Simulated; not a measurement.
# CH₄AlSe radical: single points with varied inputs

How do the results and run time of CH₄AlSe radical respond when the settings are drawn wide?

Computed with an electronic-structure code, Gaussian basis. Level: the settings change from run to run.

**1. The geometry**

The geometry comes from an earlier relaxation with PBE0-D4 in a triple-zeta def2 set; it is a stationary point, not always the lowest conformer.

SMILES `[CH3][Al][SeH]`, 7 atoms, charge 0, spin multiplicity 2.

Atoms are counted from 1 here; the program's logs count them from 0.

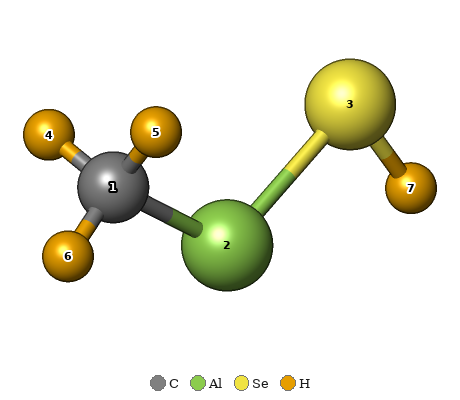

The structure; carbon grey, aluminium green, selenium yellow, hydrogen amber; atoms are numbered from 1 in the order of the file.

**2. HF/ANO-RCC-VTZP**

Set apart from the defaults: coordinates scaled by 1.12.

File in.yaml:

```yaml
crystal:
  periodic: [false, false, false]
  atoms:
    - {symbol: C, position_ang: [-1.303960, 0.419917, -0.353785]}
    - {symbol: Al, position_ang: [0.190030, -0.661240, 0.848320]}
    - {symbol: Se, position_ang: [2.673712, -0.376049, 0.045986]}
    - {symbol: H, position_ang: [-1.396151, -0.108571, -1.456759]}
    - {symbol: H, position_ang: [-0.942175, 1.579008, -0.522602]}
    - {symbol: H, position_ang: [-2.413075, 0.427544, 0.159709]}
    - {symbol: H, position_ang: [3.260274, -1.356881, 1.227835]}
basis:
  gaussian: {orbitals: ANO-RCC-VTZP}
magnetization: {spin_polarized: true, initial_magnetization: 1}
hamiltonian: {xc: {name: HF}}
output: {forces: true}
```

Run with:

```bash
$ dft run in.yaml --threads 4 --pin off --events-out ev --progress --plain --max-ram 10444MiB
```

The log of the run:

```text
Functional definition: HF
  name "HF"
  cite "Fock, Z. Phys. 61, 126 (1930) doi:10.1007/BF01340294"
  parent pbe
  exchange = exact_x
  correlation = 0
1033 factors; integrals over basis functions are off by at most 1.2e-3 eV
mean field evaluation 1: about -73757.8783 eV, gradient 1.8e1 eV
mean field evaluation 2: about -73757.9284 eV, gradient 1.8e1 eV
mean field evaluation 4: about -73760.5537 eV, gradient 2.5e0 eV
mean field evaluation 8: about -73760.7287 eV, gradient 4.1e-1 eV
mean field evaluation 16: about -73760.7363 eV, gradient 1.8e-5 eV
mean field evaluation 32: about -73748.8952 eV, gradient 2.0e1 eV
mean field -73760.73629268 eV, -2710.6570619333 hartree, gradient 1.8e-5 eV, S^2 0.770031; 1 other end points of the search recorded, 0 dependent functions left out
the calculation of the forces begins
reference -73760.73629268 eV, -2710.6570619333 hartree; 29, 28 occupied and 134, 135 virtual orbitals, 1033 factors
Total energy: -73760.73629268 eV, -2710.6570619333 hartree
Relativity: scalar
Atom 0 at    -1.303960     0.419917    -0.353785 Å, force    -0.897714     0.745255    -0.966316 eV/Å
Atom 1 at     0.190030    -0.661240     0.848320 Å, force     0.217297     1.225709    -1.673640 eV/Å
Atom 2 at     2.673712    -0.376049     0.045986 Å, force    -0.615281    -1.929836     2.628668 eV/Å
Atom 3 at    -1.396151    -0.108571    -1.456759 Å, force     0.242824     1.522019     3.119780 eV/Å
Atom 4 at    -0.942175     1.579008    -0.522602 Å, force    -1.055950    -3.297590     0.468961 eV/Å
Atom 5 at    -2.413075     0.427544     0.159709 Å, force     3.186335    -0.018217    -1.471500 eV/Å
Atom 6 at     3.260274    -1.356881     1.227835 Å, force    -1.077510     1.752659    -2.105952 eV/Å
Dipole moment:    -0.459839    -0.124649     0.244649 e Å
```

Wall time 9 s (4 threads of Arm Neoverse V1, shared host); peak memory 0.57 GiB.

Largest force 3.510 eV/Å, dipole 2.57 D, ⟨S²⟩ 0.770.

**3. B97M-V/x2c-TZVPPall**

This run has charge +1, multiplicity 1.

File in.yaml:

```yaml
crystal:
  periodic: [false, false, false]
  atoms:
    - {symbol: C, position_ang: [-1.164250, 0.374926, -0.315880]}
    - {symbol: Al, position_ang: [0.169670, -0.590393, 0.757429]}
    - {symbol: Se, position_ang: [2.387243, -0.335758, 0.041059]}
    - {symbol: H, position_ang: [-1.246563, -0.096938, -1.300678]}
    - {symbol: H, position_ang: [-0.841228, 1.409829, -0.466609]}
    - {symbol: H, position_ang: [-2.154531, 0.381735, 0.142597]}
    - {symbol: H, position_ang: [2.910959, -1.211501, 1.096282]}
basis:
  gaussian: {orbitals: x2c-TZVPPall}
total_charge: 1
hamiltonian: {xc: {name: B97M-V}}
output: {forces: true}
```

The command is unchanged.

The log of the run:

```text
Functional definition: B97M-V
  name "B97M-V"
  cite "Mardirossian & Head-Gordon, J. Chem. Phys. 142, 074111 (2015) doi:10.1063/1.4907719"
  cite "Becke, J. Chem. Phys. 107, 8554 (1997) doi:10.1063/1.475007"
  cite "Vydrov & Van Voorhis, J. Chem. Phys. 133, 244103 (2010) doi:10.1063/1.3521275"
  # Of w^i u^j: cxij and so on, Table III.
  parameter cx00 = 1.000
  parameter cx01 = 1.308
  parameter cx02 = 1.901
  parameter cx10 = 0.416
  parameter cx11 = 3.070
  parameter css00 = 1.000
  parameter css02 = -1.855
  parameter css10 = -5.668
  parameter css32 = -20.497
  parameter css42 = -20.364
  parameter cos00 = 1.000
  parameter cos01 = 1.573
  parameter cos03 = -6.298
  parameter cos10 = 2.535
  parameter cos32 = -6.427
  parameter b = 6.0
  parameter c = 0.01
  gx(w, u) = cx00 + cx01*u + cx02*u^2 + (cx10 + cx11*u)*w
  gss(w, u) = css00 + css02*u^2 + css10*w + (css32*w^3 + css42*w^4)*u^2
  gos(w, u) = cos00 + cos01*u + cos03*u^3 + cos10*w + cos32*w^3*u^2
  exchange = spin_sum(e_x_unif_s*gx(b97_w, b97_u_x))
  correlation = spin_sum(e_c_pw_mod_same_spin*gss(b97_w, b97_u_same))
      + integral(e_c_pw_mod_opposite_spin*gos(b97_w_opposite, b97_u_opposite)) + vv10(b, c)
1062 factors; their error is unknown
mean field evaluation 1: about -73794.9783 eV, gradient 7.4e1 eV
mean field evaluation 2: about -73760.1190 eV, gradient 1.1e2 eV
mean field evaluation 4: about -73808.8243 eV, gradient 9.3e0 eV
mean field evaluation 8: about -73809.0539 eV, gradient 1.2e-1 eV
mean field evaluation 16: about -73809.0325 eV, gradient 4.4e-3 eV
mean field -73809.03252365 eV, -2712.4319156849 hartree, gradient 3.4e-5 eV, S^2 0.000000; 0 other end points of the search recorded, 0 dependent functions left out
the calculation of the forces begins
reference -73809.03258277 eV, -2712.4319178577 hartree; 28, 28 occupied and 149, 149 virtual orbitals, 1062 factors
Total energy: -73809.03258277 eV, -2712.4319178577 hartree
Relativity: scalar
Atom 0 at    -1.164250     0.374926    -0.315880 Å, force    -0.899370    -0.382561     0.525212 eV/Å
Atom 1 at     0.169670    -0.590393     0.757429 Å, force     0.965163     1.282979    -1.842930 eV/Å
Atom 2 at     2.387243    -0.335758     0.041059 Å, force    -0.837842    -0.629075     0.982089 eV/Å
Atom 3 at    -1.246563    -0.096938    -1.300678 Å, force     0.153362    -0.171416     0.324917 eV/Å
Atom 4 at    -0.841228     1.409829    -0.466609 Å, force     0.257878    -0.252742     0.365701 eV/Å
Atom 5 at    -2.154531     0.381735     0.142597 Å, force     0.133235     0.105482    -0.247779 eV/Å
Atom 6 at     2.910959    -1.211501     1.096282 Å, force     0.227573     0.047334    -0.107209 eV/Å
Dipole moment:    -1.045126    -0.329848     0.609806 e Å
```

It took 6 s on 4 threads of Arm Neoverse V1, shared host.

Largest force 2.444 eV/Å.

**4. B2GP-PLYP/def2-mTZVPP**

Options: density fitting with cc-pVTZ-jkfit.

Changes to in.yaml since step 3:

```diff
@@ -11,5 +11,5 @@
 basis:
-  gaussian: {orbitals: x2c-TZVPPall}
-total_charge: 1
-hamiltonian: {xc: {name: B97M-V}}
+  gaussian: {orbitals: def2-mTZVPP, fitting: {mean_field: cc-pVTZ-jkfit}}
+magnetization: {spin_polarized: true, initial_magnetization: 1}
+hamiltonian: {xc: {name: B2GP-PLYP}}
 output: {forces: true}
```

The command is unchanged.

The log of the run:

```text
Functional definition: B2GP-PLYP
  name "B2GP-PLYP"
  cite "Karton, Tarnopolsky, Lamère, Schatz & Martin, J. Phys. Chem. A 112, 12868 (2008) doi:10.1021/jp801805p"
  cite "Becke, Phys. Rev. A 38, 3098 (1988) doi:10.1103/PhysRevA.38.3098"
  cite "Lee, Yang & Parr, Phys. Rev. B 37, 785 (1988) doi:10.1103/PhysRevB.37.785"
  parameter a = 0.65
  parameter c = 0.36
  exchange = (1 - a)*b88_x + a*exact_x
  correlation = (1 - c)*lyp_c + c*(mp2_os + mp2_ss)
527 factors; integrals over basis functions are off by at most 2.9e-1 eV
mean field evaluation 1: about -73020.7945 eV, gradient 2.4e1 eV
mean field evaluation 2: about -73020.7943 eV, gradient 2.4e1 eV
mean field evaluation 4: about -73023.9560 eV, gradient 1.5e0 eV
mean field evaluation 8: about -73024.0001 eV, gradient 1.3e-1 eV
mean field evaluation 16: about -73024.0005 eV, gradient 5.3e-5 eV
mean field -73024.00048942 eV, -2683.5825205409 hartree, gradient 5.4e-6 eV, S^2 0.753795; 0 other end points of the search recorded, 0 dependent functions left out
15 core orbitals not correlated: weight in the atoms' cores, before any rotation towards them, 1.000 or more for the frozen orbitals, at most 0.000 for the correlated occupied ones
reference -73024.00060000 eV, -2683.5825246047 hartree; 14, 13 occupied and 68, 69 virtual orbitals, 527 factors
second order -13.21189718 eV of doubles, -0.00000000 eV of singles
the calculation of the forces begins
Total energy: -73028.75688299 eV, -2683.7573147804 hartree
Atom 0 at    -1.164250     0.374926    -0.315880 Å, force    -0.087771     0.064897    -0.085923 eV/Å
Atom 1 at     0.169670    -0.590393     0.757429 Å, force    -0.012099    -0.032606     0.056370 eV/Å
Atom 2 at     2.387243    -0.335758     0.041059 Å, force     0.121831    -0.152764     0.176460 eV/Å
Atom 3 at    -1.246563    -0.096938    -1.300678 Å, force    -0.020056     0.084221     0.106866 eV/Å
Atom 4 at    -0.841228     1.409829    -0.466609 Å, force    -0.075513    -0.116836     0.000429 eV/Å
Atom 5 at    -2.154531     0.381735     0.142597 Å, force     0.108445     0.015940    -0.079923 eV/Å
Atom 6 at     2.910959    -1.211501     1.096282 Å, force    -0.034836     0.137148    -0.174277 eV/Å
Dipole moment:    -0.281715    -0.092472     0.166082 e Å
```

Run time: 3.6 s. Hardware: 4 threads of Arm Neoverse V1, shared host.

Largest force 0.263 eV/Å, dipole 1.63 D, ⟨S²⟩ 0.754.

**5. PBE/def2-TZVP**

Options: D3(BJ) dispersion.

Changes to in.yaml since step 4:

```diff
@@ -11,5 +11,5 @@
 basis:
-  gaussian: {orbitals: def2-mTZVPP, fitting: {mean_field: cc-pVTZ-jkfit}}
+  gaussian: {orbitals: def2-TZVP}
 magnetization: {spin_polarized: true, initial_magnetization: 1}
-hamiltonian: {xc: {name: B2GP-PLYP}}
+hamiltonian: {xc: {name: PBE}, dispersion: d3bj}
 output: {forces: true}
```

Launched as before.

The log of the run:

```text
Functional definition: PBE
  name "PBE"
  cite "Perdew, Burke & Ernzerhof, Phys. Rev. Lett. 77, 3865 (1996) doi:10.1103/PhysRevLett.77.3865"
  parent pbe
  parameter kappa = 0.804
  parameter beta = 0.06672455060314922
  exchange = pbe_x(kappa = kappa, mu = beta*pi^2/3)
  correlation = pbe_c(beta = beta)
1002 factors; their error is unknown
mean field evaluation 1: about -73023.8886 eV, gradient 4.7e1 eV
mean field evaluation 2: about -72993.9389 eV, gradient 7.1e1 eV
mean field evaluation 4: about -73034.1523 eV, gradient 8.4e0 eV
mean field evaluation 8: about -73034.6126 eV, gradient 9.6e-2 eV
mean field evaluation 16: about -73034.5721 eV, gradient 9.5e-5 eV
mean field -73034.57213051 eV, -2683.9710211852 hartree, gradient 1.1e-5 eV, S^2 0.752280; 0 other end points of the search recorded, 0 dependent functions left out
the calculation of the forces begins
reference -73034.57216928 eV, -2683.9710226099 hartree; 29, 28 occupied and 111, 112 virtual orbitals, 1002 factors
Total energy: -73034.71188030 eV, -2683.9761568955 hartree
Atom 0 at    -1.164250     0.374926    -0.315880 Å, force     0.017230    -0.011615     0.014754 eV/Å
Atom 1 at     0.169670    -0.590393     0.757429 Å, force    -0.052963    -0.124785     0.178788 eV/Å
Atom 2 at     2.387243    -0.335758     0.041059 Å, force     0.094515     0.185024    -0.259953 eV/Å
Atom 3 at    -1.246563    -0.096938    -1.300678 Å, force    -0.015023    -0.103263    -0.200601 eV/Å
Atom 4 at    -0.841228     1.409829    -0.466609 Å, force     0.070954     0.215750    -0.024660 eV/Å
Atom 5 at    -2.154531     0.381735     0.142597 Å, force    -0.202167    -0.002383     0.098834 eV/Å
Atom 6 at     2.910959    -1.211501     1.096282 Å, force     0.087453    -0.158728     0.192839 eV/Å
Dipole moment:    -0.232325    -0.030260     0.077217 e Å
```

Run time: 1.8 s. Hardware: 4 threads of Arm Neoverse V1, shared host.

Largest force 0.333 eV/Å, dipole 1.18 D, ⟨S²⟩ 0.752.

**6. r2SCAN50/def2-SVPD**

Options: coordinates scaled by 1.25.

File in.yaml:

```yaml
crystal:
  periodic: [false, false, false]
  atoms:
    - {symbol: C, position_ang: [-1.455313, 0.468658, -0.394850]}
    - {symbol: Al, position_ang: [0.212088, -0.737991, 0.946786]}
    - {symbol: Se, position_ang: [2.984054, -0.419698, 0.051323]}
    - {symbol: H, position_ang: [-1.558204, -0.121173, -1.625848]}
    - {symbol: H, position_ang: [-1.051534, 1.762286, -0.583261]}
    - {symbol: H, position_ang: [-2.693164, 0.477169, 0.178246]}
    - {symbol: H, position_ang: [3.638699, -1.514376, 1.370352]}
basis:
  gaussian: {orbitals: def2-SVPD}
magnetization: {spin_polarized: true, initial_magnetization: 1}
hamiltonian: {xc: {name: r2SCAN50}}
output: {forces: true}
```

Same command.

The log of the run:

```text
Functional definition: r2SCAN50
  name "r2SCAN50"
  cite "Bursch, Neugebauer, Ehlert & Grimme, J. Chem. Phys. 156, 134105 (2022) doi:10.1063/5.0086040"
  cite "Furness, Kaplan, Ning, Perdew & Sun, J. Phys. Chem. Lett. 11, 8208 (2020) doi:10.1021/acs.jpclett.0c02405"
  cite "Furness, Kaplan, Ning, Perdew & Sun, J. Phys. Chem. Lett. 11, 9248 (2020) doi:10.1021/acs.jpclett.0c03077"
  parent r2scan
  parameter a = 0.5
  parameter k0 = 0.174
  parameter k1 = 0.065
  parameter a1 = 4.9479
  exchange = (1 - a)*r2scan_x(k0 = k0, k1 = k1, a1 = a1) + a*exact_x
  correlation = r2scan_c
1127 factors; integrals over basis functions are off by at most 1.2e-3 eV
mean field evaluation 1: about -73027.7689 eV, gradient 1.9e1 eV
mean field evaluation 2: about -73026.9878 eV, gradient 2.3e1 eV
mean field evaluation 4: about -73030.6328 eV, gradient 7.4e-1 eV
mean field evaluation 8: about -73030.6667 eV, gradient 2.6e-1 eV
mean field evaluation 16: about -73030.6682 eV, gradient 5.9e-3 eV
mean field -73030.66822002 eV, -2683.8275551208 hartree, gradient 8.4e-5 eV, S^2 0.792139; 0 other end points of the search recorded, 0 dependent functions left out
the calculation of the forces begins
reference -73030.66823868 eV, -2683.8275558067 hartree; 29, 28 occupied and 88, 89 virtual orbitals, 1127 factors
Total energy: -73030.66823868 eV, -2683.8275558067 hartree
Atom 0 at    -1.455313     0.468658    -0.394850 Å, force    -1.720160     1.325851    -1.667280 eV/Å
Atom 1 at     0.212088    -0.737991     0.946786 Å, force     0.344549     1.425086    -1.963649 eV/Å
Atom 2 at     2.984054    -0.419698     0.051323 Å, force    -0.557537    -2.497125     3.361804 eV/Å
Atom 3 at    -1.558204    -0.121173    -1.625848 Å, force     0.381283     2.041775     4.323896 eV/Å
Atom 4 at    -1.051534     1.762286    -0.583261 Å, force    -1.384947    -4.547726     0.694820 eV/Å
Atom 5 at    -2.693164     0.477169     0.178246 Å, force     4.393817    -0.043135    -1.999407 eV/Å
Atom 6 at     3.638699    -1.514376     1.370352 Å, force    -1.457005     2.295274    -2.750185 eV/Å
Dipole moment:    -0.649496    -0.153541     0.314318 e Å
```

Wall time 6 s (4 threads of Arm Neoverse V1, shared host); peak memory 0.39 GiB.

Largest force 4.828 eV/Å, dipole 3.54 D, ⟨S²⟩ 0.792.

**7. r2SCAN50/def2-TZVPP**

This run has charge +1, multiplicity 1, D4 dispersion.

File in.yaml:

```yaml
crystal:
  periodic: [false, false, false]
  atoms:
    - {symbol: C, position_ang: [-1.164250, 0.374926, -0.315880]}
    - {symbol: Al, position_ang: [0.169670, -0.590393, 0.757429]}
    - {symbol: Se, position_ang: [2.387243, -0.335758, 0.041059]}
    - {symbol: H, position_ang: [-1.246563, -0.096938, -1.300678]}
    - {symbol: H, position_ang: [-0.841228, 1.409829, -0.466609]}
    - {symbol: H, position_ang: [-2.154531, 0.381735, 0.142597]}
    - {symbol: H, position_ang: [2.910959, -1.211501, 1.096282]}
basis:
  gaussian: {orbitals: def2-TZVPP}
total_charge: 1
hamiltonian: {xc: {name: r2SCAN50}, dispersion: d4}
output: {forces: true}
```

Launched as before.

The log of the run:

```text
Functional definition: r2SCAN50
  name "r2SCAN50"
  cite "Bursch, Neugebauer, Ehlert & Grimme, J. Chem. Phys. 156, 134105 (2022) doi:10.1063/5.0086040"
  cite "Furness, Kaplan, Ning, Perdew & Sun, J. Phys. Chem. Lett. 11, 8208 (2020) doi:10.1021/acs.jpclett.0c02405"
  cite "Furness, Kaplan, Ning, Perdew & Sun, J. Phys. Chem. Lett. 11, 9248 (2020) doi:10.1021/acs.jpclett.0c03077"
  parent r2scan
  parameter a = 0.5
  parameter k0 = 0.174
  parameter k1 = 0.065
  parameter a1 = 4.9479
  exchange = (1 - a)*r2scan_x(k0 = k0, k1 = k1, a1 = a1) + a*exact_x
  correlation = r2scan_c
1227 factors; their error is unknown
mean field evaluation 1: about -73030.7540 eV, gradient 5.8e1 eV
mean field evaluation 2: about -73029.9136 eV, gradient 5.5e1 eV
mean field evaluation 4: about -73038.7206 eV, gradient 1.7e0 eV
mean field evaluation 8: about -73038.7266 eV, gradient 5.0e-2 eV
mean field evaluation 16: about -73039.6044 eV, gradient 5.7e-4 eV
mean field -73039.60436455 eV, -2684.1559523754 hartree, gradient 2.2e-5 eV, S^2 0.000000; 0 other end points of the search recorded, 0 dependent functions left out
the calculation of the forces begins
reference -73039.60437191 eV, -2684.1559526458 hartree; 28, 28 occupied and 149, 149 virtual orbitals, 1227 factors
Total energy: -73039.64195182 eV, -2684.1573336819 hartree
Atom 0 at    -1.164250     0.374926    -0.315880 Å, force    -0.927637    -0.423096     0.583350 eV/Å
Atom 1 at     0.169670    -0.590393     0.757429 Å, force     1.130717     1.469196    -2.119590 eV/Å
Atom 2 at     2.387243    -0.335758     0.041059 Å, force    -1.033406    -0.776433     1.207605 eV/Å
Atom 3 at    -1.246563    -0.096938    -1.300678 Å, force     0.187612    -0.125790     0.425354 eV/Å
Atom 4 at    -0.841228     1.409829    -0.466609 Å, force     0.247117    -0.371208     0.381239 eV/Å
Atom 5 at    -2.154531     0.381735     0.142597 Å, force     0.230838     0.092554    -0.268374 eV/Å
Atom 6 at     2.910959    -1.211501     1.096282 Å, force     0.164760     0.134777    -0.209584 eV/Å
Dipole moment:    -1.111329    -0.378548     0.685966 e Å
```

Run time: 3.5 s. Hardware: 4 threads of Arm Neoverse V1, shared host; peak memory 0.43 GiB.

Largest force 2.816 eV/Å.

**8. r2SCAN/def2-SVPD**

Options: restricted open-shell orbitals, coordinates scaled by 1.05.

File in.yaml:

```yaml
crystal:
  periodic: [false, false, false]
  atoms:
    - {symbol: C, position_ang: [-1.222463, 0.393672, -0.331674]}
    - {symbol: Al, position_ang: [0.178154, -0.619913, 0.795300]}
    - {symbol: Se, position_ang: [2.506605, -0.352546, 0.043112]}
    - {symbol: H, position_ang: [-1.308892, -0.101785, -1.365712]}
    - {symbol: H, position_ang: [-0.883289, 1.480320, -0.489939]}
    - {symbol: H, position_ang: [-2.262258, 0.400822, 0.149727]}
    - {symbol: H, position_ang: [3.056507, -1.272076, 1.151096]}
basis:
  gaussian: {orbitals: def2-SVPD}
magnetization: {spin_polarized: false, initial_magnetization: 1}
hamiltonian: {xc: {name: r2SCAN}}
output: {forces: true}
```

The command is unchanged.

The log of the run:

```text
Functional definition: r2SCAN
  name "r2SCAN"
  cite "Furness, Kaplan, Ning, Perdew & Sun, J. Phys. Chem. Lett. 11, 8208 (2020) doi:10.1021/acs.jpclett.0c02405"
  cite "Furness, Kaplan, Ning, Perdew & Sun, J. Phys. Chem. Lett. 11, 9248 (2020) doi:10.1021/acs.jpclett.0c03077"
  parent r2scan
  parameter k0 = 0.174
  parameter k1 = 0.065
  parameter a1 = 4.9479
  exchange = r2scan_x(k0 = k0, k1 = k1, a1 = a1)
  correlation = r2scan_c
1105 factors; their error is unknown
mean field evaluation 1: about -73029.9584 eV, gradient 4.9e1 eV
mean field evaluation 2: about -73013.9572 eV, gradient 7.2e1 eV
mean field evaluation 4: about -73036.5444 eV, gradient 4.5e0 eV
mean field evaluation 8: about -73036.6232 eV, gradient 2.2e-1 eV
mean field evaluation 16: about -73036.5765 eV, gradient 8.0e-5 eV
mean field evaluation 32: about -73033.1313 eV, gradient 2.7e0 eV
mean field -73036.57648490 eV, -2684.0446798506 hartree, gradient 8.1e-5 eV, S^2 0.750000; 1 other end points of the search recorded, 0 dependent functions left out
the calculation of the forces begins
reference -73036.57651569 eV, -2684.0446809818 hartree; 29, 28 occupied and 88, 89 virtual orbitals, 1105 factors
Total energy: -73036.57651569 eV, -2684.0446809818 hartree
Atom 0 at    -1.222463     0.393672    -0.331674 Å, force    -0.148949     0.149027    -0.219057 eV/Å
Atom 1 at     0.178154    -0.619913     0.795300 Å, force     0.153325     0.585218    -0.809395 eV/Å
Atom 2 at     2.506605    -0.352546     0.043112 Å, force    -0.400028    -0.835000     1.159483 eV/Å
Atom 3 at    -1.308892    -0.101785    -1.365712 Å, force     0.081719     0.604759     1.198393 eV/Å
Atom 4 at    -0.883289     1.480320    -0.489939 Å, force    -0.422410    -1.265374     0.164656 eV/Å
Atom 5 at    -2.262258     0.400822     0.149727 Å, force     1.218872     0.004933    -0.587959 eV/Å
Atom 6 at     3.056507    -1.272076     1.151096 Å, force    -0.482529     0.756438    -0.906120 eV/Å
Dipole moment:    -0.301833    -0.065406     0.136316 e Å
```

It took 5.5 s on 4 threads of Arm Neoverse V1, shared host.

Largest force 1.484 eV/Å, dipole 1.62 D.

(Part 1 of 2 ends here.)
